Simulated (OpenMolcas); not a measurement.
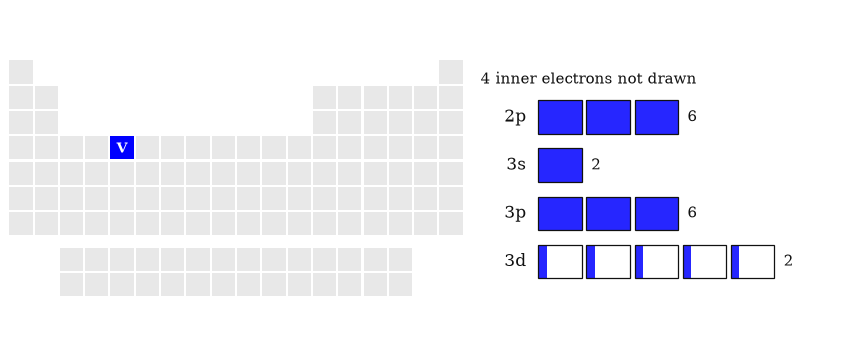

*Left, the place of vanadium in the periodic table; right, the outer shells of the leading configuration of the lowest level: a box for each of the 2l + 1 orbitals, shaded by the share of the shell that is filled, with the electron count at the right.*

**Multiconfigurational calculation, with input and output: V³⁺**

V³⁺, among 4 point charges of −0.8 e at 2.02 Å, tetrahedron (Td), whose field is part of the energies. Computed at this level: state-averaged CASSCF, active space 2 electrons in the shell 3d, basis ANO-RCC-VDZP, DKH2 scalar Hamiltonian, spin-orbit coupling by RASSI with atomic mean-field integrals (OpenMolcas).

**Input file**
```
&GATEWAY
Coord
1

V 0.0 0.0 0.0
Basis=ANO-RCC-VDZP
Group=NoSym
NoMove
AngMom=0.0 0.0 0.0
AMFI
XField
4 Angstrom 0
1.166248 1.166248 1.166248 -0.800000
1.166248 -1.166248 -1.166248 -0.800000
-1.166248 1.166248 -1.166248 -0.800000
-1.166248 -1.166248 1.166248 -0.800000
&SEWARD
&RASSCF
FileOrb=start.orb
Symmetry=1
Spin=3
nActEl=2 0 0
Inactive=9
Ras2=5
CIRoot=10 10 1
SDav=10
CIMx=300
Iter=120 100
PrWF=0.3
OrbListing=Nothing
MaxOrb=0
>>> COPY $Project.JobIph JOB001
&RASSCF
FileOrb=start.orb
Symmetry=1
Spin=1
nActEl=2 0 0
Inactive=9
Ras2=5
CIRoot=15 15 1
SDav=15
CIMx=300
Iter=120 100
PrWF=0.3
OrbListing=Nothing
MaxOrb=0
>>> COPY $Project.JobIph JOB002
&RASSI
NrOfJobIphs=2 10 15
1 2 3 4 5 6 7 8 9 10
1 2 3 4 5 6 7 8 9 10 11 12 13 14 15
IphNames
JOB001
JOB002
EJob
SpinOrbit
DIPRint=1.0
SOCoupling=1000.0
Subsets=2
Property=9
'ANGMOM' 1 'ANGMOM' 2 'ANGMOM' 3 'MLTPL  1' 1 'MLTPL  1' 2 'MLTPL  1' 3
'AMFI' 1 'AMFI' 2 'AMFI' 3
SOProperty=3
'ANGMOM' 1 'ANGMOM' 2 'ANGMOM' 3
```

The file start.orb holds starting orbitals from an earlier step. A driver script formed the levels outside the program, from RASSI's spin-orbit matrix and the active-space energies, averaged over the components of each term or state.

Run as:
```bash
OMP_NUM_THREADS=1 MOLCAS_MEM=1689 MOLCAS_PROJECT=a pymolcas a.inp > a.log  # once for each step of the input, in one work folder
```

**Output (extracts)**
```
--- SEWARD ---
Basis set label: V.ANO-RCC...5S4P2D1F.

      Electronic valence basis set:
      ------------------
      Associated Effective Charge  23.000000 au
      Associated Actual Charge     23.000000 au
      Nuclear Model: Point charge

      Shell  nPrim  nBasis  Cartesian Spherical Contaminant
         s      21       5        X
         p      15       4        X
         d      10       2                 X
         f       6       1                 X
                  Relativistic Douglas-Kroll-Hess integrals:
                    - DKH order of Hamiltonian: 2
                    - DKH order of Properties : 0
                  Atomic mean-field integrals
--- RASSCF ---
Wave function specifications:
      -----------------------------

      Number of closed shell electrons          18
      Number of electrons in active shells       2
      Max number of holes in RAS1 space          0
      Max nr of electrons in RAS3 space          0
      Number of inactive orbitals                9
      Number of active orbitals                  5
      Number of secondary orbitals              20
      Spin quantum number                      1.0
      State symmetry                             1
Orbital specifications:
      -----------------------

      Symmetry species                           1
                                                 a
      Frozen orbitals                            0
      Inactive orbitals                          9
      Active orbitals                            5
      RAS1 orbitals                              0
      RAS2 orbitals                              5
      RAS3 orbitals                              0
      Secondary orbitals                        20
      Deleted orbitals                           0
      Number of basis functions                 34
      Number of CSFs                            10
      Number of root(s) required                10
      Iter CI   SX   CI       RASSCF       Energy    max ROT     max BLB   max BLB  Level Ln srch  Step   QN
          iter iter root      energy       change     param      element    value   shift minimum  type update
 Nr of preliminary CI iterations:   1
        1   1    6    0  -948.69979272    0.00E+00  -2.40E-01*   7  20 1 -3.25E-01*  0.12   0.00    SX    NO
        2   1    6    0  -948.86546081   -1.66E-01* -2.73E-02    9  22 1  1.22E-01*  0.31   0.00    SX    NO
        3   1    5    0  -948.87194286   -6.48E-03*  1.17E-02    3  20 1  1.05E-02*  0.27   0.00    SX    NO
        4   1    5    0  -948.87221525   -2.72E-04* -1.71E-03    8  21 1  5.26E-03*  0.28   0.00    SX    NO
        5   1    5    0  -948.87222984   -1.46E-05* -4.72E-04    9  22 1 -7.64E-04*  0.28   0.83    QN   YES
        6   1    4    0  -948.87223067   -8.32E-07* -3.56E-05    9  10 1  8.42E-05   0.28   1.04    QN   YES
        7   1    3    0  -948.87223068   -1.10E-08*  1.14E-05    9  10 1  3.02E-05   0.28   1.34    QN   YES
        8   1    3    0  -948.87223068   -1.18E-09   1.95E-06    9  10 1  3.02E-06   0.28   1.08    QN   YES
      Convergence after  8 iterations
        9   1    3    0  -948.87223068   -2.83E-11   1.95E-06    9  22 1 -7.42E-07   0.28   1.08    QN   YES
      Natural orbitals and occupation numbers for root  1
      sym 1:   0.000000  -0.000000   1.000000  -0.000000   1.000000
      Natural orbitals and occupation numbers for root  2
      sym 1:   0.160256   0.000000   0.160256   0.839744   0.839744
      Natural orbitals and occupation numbers for root  3
      sym 1:   0.000000   0.955775   0.955775   0.044225   0.044225
::    RASSCF root number  1 Total energy:   -948.89960380
::    RASSCF root number  2 Total energy:   -948.89543919
::    RASSCF root number  3 Total energy:   -948.89543919
::    RASSCF root number  4 Total energy:   -948.89543919
::    RASSCF root number  5 Total energy:   -948.89213676
::    RASSCF root number  6 Total energy:   -948.89213676
::    RASSCF root number  7 Total energy:   -948.89213676
::    RASSCF root number  8 Total energy:   -948.81999174
::    RASSCF root number  9 Total energy:   -948.81999174
::    RASSCF root number 10 Total energy:   -948.81999174
--- RASSCF ---
Wave function specifications:
      -----------------------------

      Number of closed shell electrons          18
      Number of electrons in active shells       2
      Max number of holes in RAS1 space          0
      Max nr of electrons in RAS3 space          0
      Number of inactive orbitals                9
      Number of active orbitals                  5
      Number of secondary orbitals              20
      Spin quantum number                      0.0
      State symmetry                             1
Orbital specifications:
      -----------------------

      Symmetry species                           1
                                                 a
      Frozen orbitals                            0
      Inactive orbitals                          9
      Active orbitals                            5
      RAS1 orbitals                              0
      RAS2 orbitals                              5
      RAS3 orbitals                              0
      Secondary orbitals                        20
      Deleted orbitals                           0
      Number of basis functions                 34
      Number of CSFs                            15
      Number of root(s) required                15
      Iter CI   SX   CI       RASSCF       Energy    max ROT     max BLB   max BLB  Level Ln srch  Step   QN
          iter iter root      energy       change     param      element    value   shift minimum  type update
 Nr of preliminary CI iterations:   1
        1   1    5    0  -948.79976323    0.00E+00  -1.25E-02   10  23 1 -5.32E-03*  0.28   0.00    SX    NO
        2   1    5    0  -948.80035467   -5.91E-04*  9.06E-04    7  20 1 -7.40E-03*  0.27   0.00    SX    NO
        3   1    4    0  -948.80037914   -2.45E-05*  5.46E-04    3  20 1 -5.96E-04*  0.27   0.00    SX    NO
        4   1    4    0  -948.80038028   -1.14E-06* -4.44E-05    7  20 1 -3.32E-04*  0.27   0.00    SX    NO
        5   1    4    0  -948.80038033   -5.50E-08* -2.20E-05    7  20 1  3.29E-05   0.27   0.88    QN   YES
        6   1    3    0  -948.80038034   -2.89E-09   2.51E-06    7  17 1  2.95E-06   0.27   1.09    QN   YES
      Convergence after  6 iterations
        7   1    3    0  -948.80038034   -4.09E-11   2.51E-06    9  13 1 -7.69E-07   0.27   1.09    QN   YES
      Natural orbitals and occupation numbers for root  1
      sym 1:   0.207711   0.027920   0.688217   0.387936   0.688217
      Natural orbitals and occupation numbers for root  2
      sym 1:   0.027775   0.387791   0.688217   0.208000   0.688217
      Natural orbitals and occupation numbers for root  3
      sym 1:   0.501098   0.569797   0.330908   0.552082   0.046114
::    RASSCF root number  1 Total energy:   -948.83464791
::    RASSCF root number  2 Total energy:   -948.83464791
::    RASSCF root number  3 Total energy:   -948.83167445
::    RASSCF root number  4 Total energy:   -948.83167445
::    RASSCF root number  5 Total energy:   -948.83167445
::    RASSCF root number  6 Total energy:   -948.80029490
::    RASSCF root number  7 Total energy:   -948.79925211
::    RASSCF root number  8 Total energy:   -948.79925211
::    RASSCF root number  9 Total energy:   -948.79925211
::    RASSCF root number 10 Total energy:   -948.79806633
::    RASSCF root number 11 Total energy:   -948.79806633
::    RASSCF root number 12 Total energy:   -948.79647395
::    RASSCF root number 13 Total energy:   -948.79647395
::    RASSCF root number 14 Total energy:   -948.79647395
::    RASSCF root number 15 Total energy:   -948.65778014
--- RASSI ---
SPIN-FREE ENERGIES:
  (Shifted by EMIN (a.u.) =       -948.8996037965)

 SF State       Relative EMIN(au)   Rel lowest level(eV)    D:o, cm**(-1)      L_eff

     1             0.0000000000        0.0000000000              0.0000         3.0
     2             0.0041646115        0.1133248520            914.0266         3.0
     3             0.0041646115        0.1133248520            914.0266         3.0
     4             0.0041646115        0.1133248520            914.0266         3.0
     5             0.0074670382        0.2031884602           1638.8255         3.0
     6             0.0074670382        0.2031884602           1638.8255         3.0
     7             0.0074670382        0.2031884602           1638.8255         3.0
    11             0.0649558866        1.7675397186          14256.1693         2.0
    12             0.0649558866        1.7675397186          14256.1693         2.0
    13             0.0679293483        1.8484517349          14908.7687         2.0
    14             0.0679293483        1.8484517349          14908.7687         2.0
    15             0.0679293483        1.8484517349          14908.7687         2.0
    10             0.0796120601        2.1663545185          17472.8276         1.0
     8             0.0796120601        2.1663545185          17472.8276         1.0
     9             0.0796120601        2.1663545185          17472.8276         1.0
    16             0.0993088961        2.7023327293          21795.7834         4.0
    17             0.1003516824        2.7307083915          22024.6485         4.0
    18             0.1003516824        2.7307083915          22024.6485         4.0
    19             0.1003516824        2.7307083915          22024.6485         4.0
    20             0.1015374635        2.7629751388          22284.8974         4.0
    21             0.1015374635        2.7629751388          22284.8974         4.0
    22             0.1031298468        2.8063060946          22634.3851         4.0
    23             0.1031298468        2.8063060946          22634.3851         4.0
    24             0.1031298468        2.8063060946          22634.3851         4.0
    25             0.2418236532        6.5803568318          53074.1571         0.0
     Dipole printing threshold changed to   1.00000000E+00

++ Dipole transition strengths (spin-free states):
   -----------------------------------------------
     for osc. strength at least  1.00000000E+00

  ( Max oscillator strength is only    2.6657939144778969E-006 )
--
Eigenvalues of complex Hamiltonian:
   -----------------------------------
  (Shifted by EMIN (a.u.) =       -948.8996037965)

 SO State       Relative EMIN(au)   Rel lowest level(eV)    D:o, cm**(-1)     J-value

     1            -0.0004745673        0.0000000000              0.0000         2.2
     2            -0.0004745673        0.0000000000              0.0000         2.2
     3            -0.0004745673        0.0000000000              0.0000         2.2
     4             0.0035193992        0.1086813649            876.5743         1.7
     5             0.0035193992        0.1086813649            876.5743         2.2
     6             0.0036715060        0.1128204020            909.9579         2.4
     7             0.0040371333        0.1227696276            990.2038         2.5
     8             0.0040371333        0.1227696276            990.2038         2.7
     9             0.0040371333        0.1227696276            990.2038         2.5
    10             0.0041833871        0.1267493978           1022.3028         2.4
    11             0.0041833871        0.1267493978           1022.3028         2.6
    12             0.0041833871        0.1267493978           1022.3028         2.6
    13             0.0070408413        0.2045046872           1649.4415         2.5
    14             0.0070408413        0.2045046872           1649.4415         2.7
    15             0.0070408413        0.2045046872           1649.4415         2.5
    16             0.0075718003        0.2189528176           1765.9736         3.2
    17             0.0075718003        0.2189528176           1765.9736         2.7
    18             0.0084228082        0.2421099229           1952.7482         1.9
    19             0.0084228082        0.2421099229           1952.7482         3.5
    20             0.0084228082        0.2421099229           1952.7482         3.5
    21             0.0089329742        0.2559922457           2064.7167         3.2
    22             0.0648702813        1.7781239156          14341.5366         1.1
    23             0.0648702813        1.7781239156          14341.5366         2.0
    24             0.0677973380        1.8577731847          14983.9512         1.4
    25             0.0677973380        1.8577731847          14983.9512         1.5
    26             0.0677973380        1.8577731847          14983.9512         1.7
    27             0.0785936660        2.1515562386          17353.4714         0.0
    28             0.0791203482        2.1658879903          17469.0647         1.0
    29             0.0791203482        2.1658879903          17469.0647         0.6
    30             0.0791203482        2.1658879903          17469.0647         0.6
    31             0.0802266618        2.1959923162          17711.8725         1.0
    32             0.0802266618        2.1959923162          17711.8725         2.0
    33             0.0802692401        2.1971509320          17721.2174         1.0
    34             0.0802692401        2.1971509320          17721.2174         1.8
    35             0.0802692401        2.1971509320          17721.2174         1.8
    36             0.0993195861        2.7155372539          21902.2850         3.2
    37             0.1003619543        2.7439015373          22131.0584         1.8
    38             0.1003619543        2.7439015373          22131.0584         3.6
    39             0.1003619543        2.7439015373          22131.0584         3.8
    40             0.1015489174        2.7762004498          22391.5667         3.1
    41             0.1015489174        2.7762004498          22391.5667         3.3
Weights of the five most important spin-orbit-free states for each spin-orbit state.

 SO State  Total energy (au)           Spin-free states, spin, and weights
 -------------------------------------------------------------------------------------------------------
    1        -0.000475       1 1.0  0.8998    4 1.0  0.0483    3 1.0  0.0337    2 1.0  0.0160    5 1.0  0.0007
    2        -0.000475       1 1.0  0.8998    2 1.0  0.0408    4 1.0  0.0337    3 1.0  0.0235    6 1.0  0.0007
    3        -0.000475       1 1.0  0.8998    2 1.0  0.0412    3 1.0  0.0408    4 1.0  0.0161    7 1.0  0.0007
    4         0.003519       4 1.0  0.4511    2 1.0  0.1825    3 1.0  0.1510    6 1.0  0.1075    7 1.0  0.1064
    5         0.003519       3 1.0  0.3721    2 1.0  0.3405    5 1.0  0.1422    4 1.0  0.0720    7 1.0  0.0369
    6         0.003672       3 1.0  0.3333    4 1.0  0.3333    2 1.0  0.3333    5 1.0  0.0000    6 1.0  0.0000
    7         0.004037       4 1.0  0.3895    3 1.0  0.2153    2 1.0  0.1960    1 1.0  0.0962    5 1.0  0.0491
    8         0.004037       3 1.0  0.3995    2 1.0  0.3774    1 1.0  0.0962    7 1.0  0.0503    6 1.0  0.0488
    9         0.004037       4 1.0  0.3874    2 1.0  0.2274    3 1.0  0.1860    1 1.0  0.0962    5 1.0  0.0499
   10         0.004183       4 1.0  0.4557    3 1.0  0.4096    2 1.0  0.0818    5 1.0  0.0247    7 1.0  0.0192
   11         0.004183       2 1.0  0.3530    3 1.0  0.3238    4 1.0  0.2703    6 1.0  0.0195    7 1.0  0.0189
   12         0.004183       2 1.0  0.5123    4 1.0  0.2211    3 1.0  0.2137    6 1.0  0.0244    7 1.0  0.0147
```

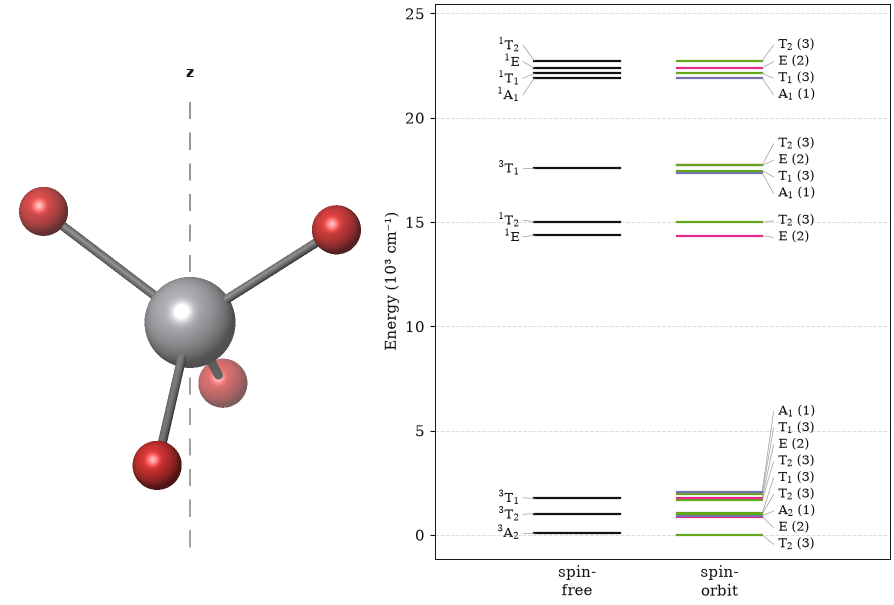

*V³⁺ (3d²) among 4 point charges of −0.8 e at 2.02 Å, arranged as: tetrahedron (Td), with its levels. Labels give the representation in O, Td, D4 or D3 as the site allows (double group for half-integer spin) where it could be assigned and, in brackets, the degeneracy; spin-free states, where drawn, share the zero of the spin-orbit levels.*

The ground level is T₂, 3-fold degenerate, 100 % from states of spin multiplicity 3. The next level lies at 877 cm⁻¹ (E). The lowest spin-free state is ³A₂, from the free-ion F term; of the same spin there follow at 914 cm⁻¹ (³T₂), 1,640 cm⁻¹ (³T₁) and 17,500 cm⁻¹ (³T₁) above it. A ligand-field fit to the spin-free states gives |10Dq| = 935 cm⁻¹, B = 1,090 and C = 4,050 cm⁻¹ (rms misfit 40 cm⁻¹).

**Key numbers**

- outcome: converged
- energy of the lowest spin-free term: −948.89960 hartree
- energy of the lowest spin-orbit level: −948.90008 hartree
- largest spread among components of a term: 0.0 cm⁻¹
- hardware: 1 thread of Arm Neoverse V1, 24 GiB of memory available, shared host
- wall time: 5.3 s

**Notes**

Without dynamic correlation the splittings between terms come out too large, often by 20 to 50 %. To bear in mind: point charges lack covalency, field too small at true ligand charges.
